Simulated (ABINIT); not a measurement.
# Structure of CdF₂

CdF₂ (space group Fm3̄m, No. 225); a = 5.480 Å. This is the relaxed structure, by PBE in ABINIT.

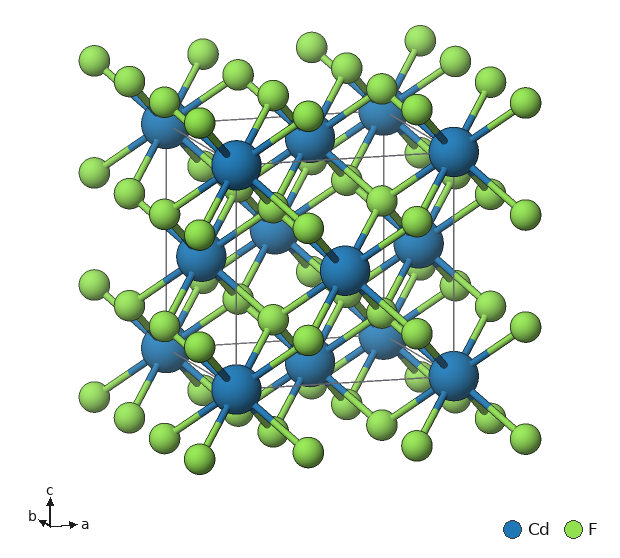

Thin lines mark the conventional cell. Atoms beyond the cell are drawn where they complete the neighbours of those inside.

## Read from the plot

1. By how many F atoms is Cd surrounded, and in which shape?
2. And seen from F: to which atoms is it bound?
3. Which formula do these two numbers give?

## Answers

1. Eight F, at the corners of a regular cube, 2.37 Å away.
2. To four Cd.
3. Each Cd has 8 bonds to F and each F has 4 to Cd, so there are 8/4 = 2 F for each Cd: CdF₂.

Cost of the run (ABINIT, relax cell and atoms, PBE, CdF2, 3 atoms, k-mesh 6×6×6, cutoff 544.2 eV): 9.8 s of wall time on 8 MPI ranks of Intel Xeon Platinum 8581C at 2.30GHz (Emerald Rapids), shared host.
